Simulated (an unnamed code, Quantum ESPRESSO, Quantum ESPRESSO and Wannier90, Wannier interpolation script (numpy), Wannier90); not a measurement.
# Spin Hall response of MgPd

How well does MgPd turn a charge current into a spin current?

Calculated with Quantum ESPRESSO and Wannier90; PBE, plane waves, spinors with spin–orbit coupling; Wannier interpolation.

In doubt: a PseudoDojo file used here is known to give poor structures and forces, which bears on pressures, cells, forces and phonons.

## 1. The starting structure

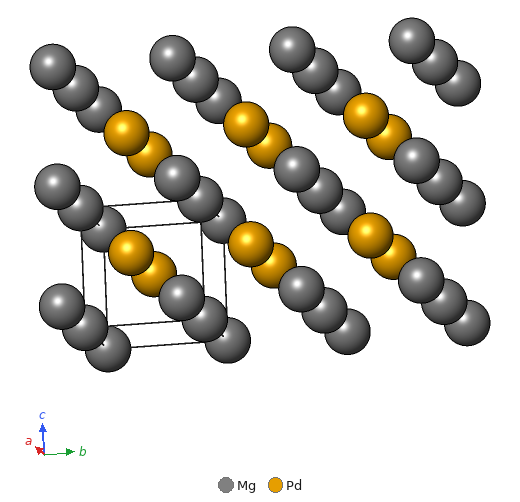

The cell as given, from a free direction (magnesium grey, palladium orange). 2×3×2 cells are drawn. Some periodic images of atoms are drawn too.

The cell is taken from the Crystallography Open Database. 

## 2. The state with spin–orbit coupling

Without spin–orbit coupling the spin Hall conductivity of a non-magnetic crystal vanishes, so the run uses two-component states. It also sets the energy scale for the windows of the Wannier step.

Contents of scf.in:

```
&control
  calculation = 'scf', prefix = 'w', outdir = './tmp', pseudo_dir = './pseudo'
/
&system
  ibrav = 0, nat = 2, ntyp = 2
  ecutwfc = 71
  occupations = 'smearing', smearing = 'fd', degauss = 0.003675
  nbnd = 45
  noncolin = .true., lspinorb = .true.
/
&electrons
  conv_thr = 1e-09, mixing_beta = 0.4, mixing_mode = 'plain', electron_maxstep = 100
/
CELL_PARAMETERS angstrom
 3.16000000 0.00000000 0.00000000
 0.00000000 3.16000000 0.00000000
 0.00000000 0.00000000 3.16000000
ATOMIC_SPECIES
 Mg 1.0 Mg.upf
 Pd 1.0 Pd.upf
ATOMIC_POSITIONS crystal
 Mg 0.00000000 0.00000000 0.00000000
 Pd 0.50000000 0.50000000 0.50000000
K_POINTS automatic
 7 7 7 0 0 0
```

The run is started by

```
> OMP_NUM_THREADS=1 mpirun -n 2 pw.x -nk 2 -in scf.in > scf.out
```

The log of the run:

```text
[excerpt: banner, timings and solver notes left out]
Program PWSCF v.7.5 starts
     bravais-lattice index     =            0
     lattice parameter (alat)  =       5.9715  a.u.
     unit-cell volume          =     212.9403 (a.u.)^3
     number of atoms/cell      =            2
     number of atomic types    =            2
     number of electrons       =        28.00
     number of Kohn-Sham states=           45
     kinetic-energy cutoff     =      71.0000  Ry
     charge density cutoff     =     284.0000  Ry
     scf convergence threshold =      1.0E-09
     mixing beta               =       0.4000
     number of iterations used =            8  plain     mixing
     Exchange-correlation= PBE
                           (   1   4   3   4   0   0   0)
     Non magnetic calculation with spin-orbit
     celldm(1)=   5.971535  celldm(2)=   0.000000  celldm(3)=   0.000000
     celldm(4)=   0.000000  celldm(5)=   0.000000  celldm(6)=   0.000000
     crystal axes: (cart. coord. in units of alat)
               a(1) = (   1.000000   0.000000   0.000000 )
               a(2) = (   0.000000   1.000000   0.000000 )
               a(3) = (   0.000000   0.000000   1.000000 )
     reciprocal axes: (cart. coord. in units 2 pi/alat)
               b(1) = (  1.000000  0.000000  0.000000 )
               b(2) = (  0.000000  1.000000  0.000000 )
               b(3) = (  0.000000  0.000000  1.000000 )
     PseudoPot. # 1 for Mg read from file:
     ./pseudo/Mg.upf
     Pseudo is Norm-conserving, Zval = 10.0
     Generated using ONCVPSP code by D. R. Hamann
     PseudoPot. # 2 for Pd read from file:
     ./pseudo/Pd.upf
     Pseudo is Norm-conserving + core correction, Zval = 18.0
     Generated using ONCVPSP code by D. R. Hamann
     atomic species   valence    mass     pseudopotential
     Mg               10.00     1.00000     Mg( 1.00)
     Pd               18.00     1.00000     Pd( 1.00)
     48 Sym. Ops., with inversion, found
   Cartesian axes
     site n.     atom                  positions (alat units)
         1        Mg     tau(   1) = (   0.0000000   0.0000000   0.0000000  )
         2        Pd     tau(   2) = (   0.5000000   0.5000000   0.5000000  )
     number of k points=    20  Fermi-Dirac smearing, width (Ry)=  0.0037
                       cart. coord. in units 2pi/alat
        k(    1) = (   0.0000000   0.0000000   0.0000000), wk =   0.0029155
        k(    2) = (   0.0000000   0.0000000   0.1428571), wk =   0.0174927
[... cut ...]
    30.6922  30.6922  32.1271  32.1414  32.1529
          k = 0.2857 0.2857 0.4286 (  2152 PWs)   bands (ev):
   -70.7240 -70.7240 -61.4585 -61.4585 -39.5825 -39.5825 -35.1309 -35.1309
   -35.1179 -35.1179 -28.4344 -28.4344 -28.1492 -28.1492 -28.1444 -28.1444
     9.2923   9.2923   9.8984   9.8984  10.1661  10.1661  11.0649  11.0649
    11.3808  11.3808  13.0455  13.0455  15.3173  15.3173  19.2698  19.2698
    20.5755  20.5755  21.6636  21.6636  22.2874  22.2874  25.4402  25.4402
    28.4755  28.4755  33.1184  33.1184  34.5344
          k = 0.2857 0.4286 0.4286 (  2165 PWs)   bands (ev):
   -70.7232 -70.7232 -61.4582 -61.4582 -39.5859 -39.5859 -35.1357 -35.1357
   -35.1226 -35.1226 -28.4366 -28.4366 -28.1515 -28.1515 -28.1465 -28.1465
     9.2260   9.2260   9.7893   9.7893   9.9778   9.9778  11.2521  11.2521
    12.0919  12.0919  14.2077  14.2077  15.8470  15.8470  17.5314  17.5314
    19.8516  19.8516  21.5797  21.5797  23.1447  23.1447  23.4427  23.4427
    25.9069  25.9069  34.9258  34.9258  36.4312
          k = 0.4286 0.4286 0.4286 (  2179 PWs)   bands (ev):
   -70.7224 -70.7224 -61.4578 -61.4578 -39.5891 -39.5891 -35.1338 -35.1338
   -35.1337 -35.1337 -28.4390 -28.4390 -28.1518 -28.1518 -28.1512 -28.1512
     9.3698   9.3698   9.4618   9.4618   9.6482   9.6482  12.1179  12.1179
    12.1484  12.1484  15.5168  15.5168  17.1090  17.1090  17.3307  17.3307
    19.8124  19.8124  21.1403  21.1403  21.1766  21.1766  21.6194  21.6194
    23.2839  23.2839  38.4812  38.4818  38.4858
     the Fermi energy is    13.8946 ev
!    total energy              =    -389.84452439 Ry
     estimated scf accuracy    <          6.8E-10 Ry
     smearing contrib. (-TS)   =      -0.00062425 Ry
     internal energy E=F+TS    =    -389.84390013 Ry
     The total energy is F=E-TS. E is the sum of the following terms:
     one-electron contribution =    -180.46285401 Ry
     hartree contribution      =      98.75921198 Ry
     xc contribution           =     -58.33661600 Ry
     ewald contribution        =    -249.80364211 Ry
     convergence has been achieved in   9 iterations
     XML data file, charge density, pseudopotentials, collected wavefunctions
     Called by init_run:
     Called by electrons:
     Called by c_bands:
     Called by *egterg:
     Called by h_psi:
                                        0.00s GPU  (     307 calls)
     General routines
     Parallel routines
=------------------------------------------------------------------------------=
   JOB DONE.
=------------------------------------------------------------------------------=
=------------------------------------------------------------------------------=
   JOB DONE.
=------------------------------------------------------------------------------=
```

Elapsed: 22 s, on 2 MPI ranks of Arm Neoverse V2, shared host.

Read from the output:

* Fermi energy: 13.89 eV

The run, held to time reversal, converged; its Fermi energy lies at 13.89 eV on this program's zero.

## 3. States along a path

A path that lies mostly off the mesh serves as the test of the interpolation.

Contents of bands.in:

```
&control
  calculation = 'bands', prefix = 'w', outdir = './tmp', pseudo_dir = './pseudo', verbosity = 'low'
/
&system
  ibrav = 0, nat = 2, ntyp = 2
  ecutwfc = 71
  occupations = 'smearing', smearing = 'fd', degauss = 0.003675
  nbnd = 45
  noncolin = .true., lspinorb = .true.
/
&electrons
  conv_thr = 1e-09, mixing_beta = 0.4, mixing_mode = 'plain', electron_maxstep = 100, diago_full_acc = .true.
/
CELL_PARAMETERS angstrom
 3.16000000 0.00000000 0.00000000
 0.00000000 3.16000000 0.00000000
 0.00000000 0.00000000 3.16000000
ATOMIC_SPECIES
 Mg 1.0 Mg.upf
 Pd 1.0 Pd.upf
ATOMIC_POSITIONS crystal
 Mg 0.00000000 0.00000000 0.00000000
 Pd 0.50000000 0.50000000 0.50000000
K_POINTS crystal_b
6
 0.00000000 0.00000000 0.00000000 10
 0.00000000 0.50000000 0.00000000 10
 0.50000000 0.50000000 0.00000000 10
 0.00000000 0.00000000 0.00000000 10
 0.50000000 0.50000000 0.50000000 10
 0.00000000 0.50000000 0.00000000 10
```

The run is started by

```
> OMP_NUM_THREADS=1 mpirun -n 2 pw.x -nk 2 -in bands.in > bands.out
```

The log of the run:

```text
[excerpt: banner, timings and solver notes left out]
[banner, memory and clock lines left out]
     bravais-lattice index     =            0
     lattice parameter (alat)  =       5.9715  a.u.
     unit-cell volume          =     212.9403 (a.u.)^3
     number of atoms/cell      =            2
     number of atomic types    =            2
     number of electrons       =        28.00
     number of Kohn-Sham states=           45
     kinetic-energy cutoff     =      71.0000  Ry
     charge density cutoff     =     284.0000  Ry
     Exchange-correlation= PBE
[...]
k = 0.0000 0.5000 0.0000 (  2104 PWs)   bands (ev):
   -70.7265 -70.7265 -61.4600 -61.4600 -39.5704 -39.5704 -35.1260 -35.1260
   -35.0877 -35.0877 -28.4280 -28.4280 -28.1470 -28.1470 -28.1319 -28.1319
     8.6873   8.6873   9.9470   9.9470  10.2223  10.2223  10.7362  10.7362
    10.9240  10.9240  11.7345  11.7345  13.3874  13.3874  22.2524  22.2524
    23.9872  23.9872  24.2680  24.2680  26.7915  26.7915  26.8709  26.8709
    27.6598  27.6598  28.8947  28.8947  30.4403
     XML data file, pseudopotentials, collected wavefunctions
                                        0.00s GPU  (     799 calls)
                                        0.00s GPU  (     799 calls)
```

The job ended after 37 s (2 MPI ranks; 74 s of CPU time).

## 4. Non-self-consistent run

This interface needs every point of a uniform mesh, without symmetry, and many empty states for the outer window.

Contents of nscf.in:

```
&control
  calculation = 'nscf', prefix = 'w', outdir = './tmp', pseudo_dir = './pseudo', verbosity = 'low'
/
&system
  ibrav = 0, nat = 2, ntyp = 2
  ecutwfc = 71
  occupations = 'smearing', smearing = 'fd', degauss = 0.003675
  nbnd = 70
  noncolin = .true., lspinorb = .true.
  nosym = .true., noinv = .true.
/
&electrons
  conv_thr = 1e-09, mixing_beta = 0.4, mixing_mode = 'plain', electron_maxstep = 100, diago_full_acc = .true.
/
CELL_PARAMETERS angstrom
 3.16000000 0.00000000 0.00000000
 0.00000000 3.16000000 0.00000000
 0.00000000 0.00000000 3.16000000
ATOMIC_SPECIES
 Mg 1.0 Mg.upf
 Pd 1.0 Pd.upf
ATOMIC_POSITIONS crystal
 Mg 0.00000000 0.00000000 0.00000000
 Pd 0.50000000 0.50000000 0.50000000
K_POINTS crystal
64
 0.0000000000 0.0000000000 0.0000000000 0.01562500
 0.0000000000 0.0000000000 0.2500000000 0.01562500
 0.0000000000 0.0000000000 0.5000000000 0.01562500
 ... (the rest of the uniform mesh)
```

The run is started by

```
> OMP_NUM_THREADS=1 mpirun -n 2 pw.x -nk 2 -in nscf.in > nscf.out
```

The log of the run:

```text
[excerpt: banner, timings and solver notes left out]
[banner, memory and clock lines left out]
     bravais-lattice index     =            0
     lattice parameter (alat)  =       5.9715  a.u.
     unit-cell volume          =     212.9403 (a.u.)^3
     number of atoms/cell      =            2
     number of atomic types    =            2
     number of electrons       =        28.00
     number of Kohn-Sham states=           70
     kinetic-energy cutoff     =      71.0000  Ry
     charge density cutoff     =     284.0000  Ry
[...]
19.6675  19.6675  24.8111  24.8111  24.9320  24.9320  26.1194  26.1194
    30.8196  30.8196  30.8553  30.8553  32.5089  32.5089  35.9960  35.9960
    36.0582  36.0582  37.1519  37.1519  37.1800  37.1800  40.7566  40.7566
    41.0161  41.0161  43.3326  43.3326  45.5643  45.5643  46.7964  46.7964
    46.8545  46.8545  49.9206  49.9206  50.0030  50.0030
     the Fermi energy is    13.5761 ev
     (compare with:    13.8946 eV, computed in scf)
     XML data file, pseudopotentials, collected wavefunctions
                                        0.00s GPU  (    1129 calls)
                                        0.00s GPU  (    1129 calls)
```

The job ended after 92 s (2 MPI ranks).

## 5. Overlaps, projections and spin matrices

Overlaps between neighbouring points give spreads and the position operator; the spin matrices serve the spin current.

Contents of pw2wan.in:

```
&inputpp
  outdir = './tmp', prefix = 'w', seedname = 'w'
  write_mmn = .true., write_amn = .true., write_spn = .true., spn_formatted = .true.
/
```

The run is started by

```
> OMP_NUM_THREADS=1 mpirun -n 2 pw2wannier90.x -in pw2wan.in > pw2wannier90.out
```

The log of the run:

```text
[excerpt: banner, timings and solver notes left out]
[banner, memory and clock lines left out]
     Reading nscf_save data
     ./tmp/w.save/
     IMPORTANT: XC functional enforced from input :
     Exchange-correlation= PBE
                           (   1   4   3   4   0   0   0)
     Any further DFT definition will be discarded
     Please, verify this is what you really want
     Reading collected, re-writing distributed wavefunctions
      Spin CASE ( non-collinear )
  Wannier mode is: standalone
  -----------------
  *** Reading nnkp
  -----------------
[...]
0.000000    0.000000    0.000000  1  1  1    1.000000
[... cut ...]
  *** Compute  A projections
  Number of local k points =       64
  AMN calculated
  ---------------
  *** Compute  M
  ---------------
  Number of local k points =       64
  MMN calculated
  ------------------
  *** Compute  Spin
  ------------------
  Number of local k points =       64
  SPIN calculated
  *** Orbital terms are not computed
  *** SHC terms are not computed
  ----------------
  *** Write bands
  ----------------
  *** Plot info is not printed
  *** Parity info is not printed
  ------------
  *** Stop pp
  ------------
     Internal routines:
     Internal routines:
```

The job ended after 23 s (2 MPI ranks; 45 s of CPU time).

## 6. A changed input

This run tests a mistake that is easy to make.

Contents of w.win:

```
num_wann = 26
num_bands = 54
exclude_bands = 1-16
dis_win_max = 45.9
dis_froz_max = 40.78
dis_num_iter = 100
dis_conv_tol = 1e-7
dis_mix_ratio = 0.8
num_iter = 0
conv_tol = 1e-6
conv_window = 4
num_print_cycles = 50
guiding_centres = true
spinors = true
spn_formatted = true
write_u_matrices = true
begin projections
f=0.000000,0.000000,0.000000:s;p
f=0.500000,0.500000,0.500000:s;p;d
end projections
begin unit_cell_cart
ang
 3.16000000 0.00000000 0.00000000
 0.00000000 3.16000000 0.00000000
 0.00000000 0.00000000 3.16000000
end unit_cell_cart
begin atoms_frac
Mg 0.00000000 0.00000000 0.00000000
Pd 0.50000000 0.50000000 0.50000000
end atoms_frac
mp_grid = 4 4 4
begin kpoints
 0.0000000000 0.0000000000 0.0000000000
 0.0000000000 0.0000000000 0.2500000000
 0.0000000000 0.0000000000 0.5000000000
 ... (the rest of the uniform mesh)
end kpoints
```

The run is started by

```
> OMP_NUM_THREADS=1 wannier90.x w > wannier90_bad.out
```

The log of the run:

```text
[excerpt: banners, tables of k-points and intermediate centres left out]
                                    SYSTEM
                                    ------
                              Lattice Vectors (Ang)
                    a_1     3.160000   0.000000   0.000000
                    a_2     0.000000   3.160000   0.000000
                    a_3     0.000000   0.000000   3.160000
                   Unit Cell Volume:      31.55450  (Ang^3)
                        Reciprocal-Space Vectors (Ang^-1)
                    b_1     1.988350   0.000000   0.000000
                    b_2     0.000000   1.988350   0.000000
                    b_3     0.000000   0.000000   1.988350
 *----------------------------------------------------------------------------*
 |   Site       Fractional Coordinate          Cartesian Coordinate (Ang)     |
 +----------------------------------------------------------------------------+
 | mg   1   0.00000   0.00000   0.00000   |    0.00000   0.00000   0.00000    |
 | pd   1   0.50000   0.50000   0.50000   |    1.58000   1.58000   1.58000    |
 *----------------------------------------------------------------------------*
                                ------------
                                K-POINT GRID
[... cut ...]
 |          -----             -----------------          ------------         |
 +----------------------------------------------------------------------------+
 | The b-vectors are chosen automatically                                     |
 | The following shells are used:                       1                     |
 +----------------------------------------------------------------------------+
 |                        Shell   # Nearest-Neighbours                        |
 |                        -----   --------------------                        |
 |                          1               6                                 |
 +----------------------------------------------------------------------------+
 | Completeness relation is fully satisfied [Eq. (B1), PRB 56, 12847 (1997)]  |
 +----------------------------------------------------------------------------+
 |                  b_k Vectors (Ang^-1) and Weights (Ang^2)                  |
 |                  ----------------------------------------                  |
 |            No.         b_k(x)      b_k(y)      b_k(z)        w_b           |
 |            ---        --------------------------------     --------        |
 +----------------------------------------------------------------------------+
 |                           b_k Directions (Ang^-1)                          |
 |                           -----------------------                          |
 |            No.           x           y           z                         |
 |            ---        --------------------------------                     |
 +----------------------------------------------------------------------------+
 Starting a new Wannier90 calculation ...
 Reading overlaps from w.mmn
 Reading projections from w.amn
 *------------------------------- DISENTANGLE --------------------------------*
 +----------------------------------------------------------------------------+
 |                              Energy  Windows                               |
 |                              ---------------                               |
 |                   Outer:    6.03152  to   45.90000  (eV)                   |
 |                   Inner:    6.03152  to   40.78000  (eV)                   |
 +----------------------------------------------------------------------------+
 ERROR AT K-POINT    1 THERE ARE 46 BANDS INSIDE THE INNER WINDOW AND ONLY26 TARGET BANDS
BANDS: (eV)   6.03152    6.03152    9.59804    9.59804    9.59804    9.59804   11.52160   11.52160   11.52160   11.52160
  11.80004   11.80004   20.49915   20.49915   20.83255   20.83255   20.83255   20.83255   23.52107   23.52107
  23.52107   23.52107   28.09085   28.09085   33.21677   33.21677   33.21677   33.21677   33.21677   33.21677
  34.97997   34.97997   34.97997   34.97997   35.03625   35.03625   37.75982   37.75982   37.75982   37.75982
  37.98498   37.98498   38.67180   38.67180   38.67180   38.67180   43.95309   43.95309
 Exiting.......
 dis_windows: More states in the frozen window than target WFs
 (rank: 0)
```

Hardware: 1 MPI rank.

The program refused the input before any cycle.

The program's message: “dis_windows: More states in the frozen window than target WFs”

The fault put into the input: more frozen states than functions.

Every frozen state needs a function of its own, and at some k-point this window holds more states than there are functions. The top of the frozen window has to come down.

(Part 1 of 3 ends here.)

[Logs and program files are shortened in this print: banners, set-up blocks, solver, clock and traceback lines can be left out without a mark of their own.]

[Logs are printed without paths, hosts, clocks, repeated set-up lines and the standing remarks that a program may print on its own settings, such as how far it seeks lower states.]

[Hosts, paths, dates, database ids (printed as entryN), source tags and the programs' standing remarks are cut or masked in the printed files.]

[Where a cell is said to come from a database of computed structures, the database is the Materials Project.]

[Lattice constants of own cells that a recipe calls measured were typed without a cited source.]
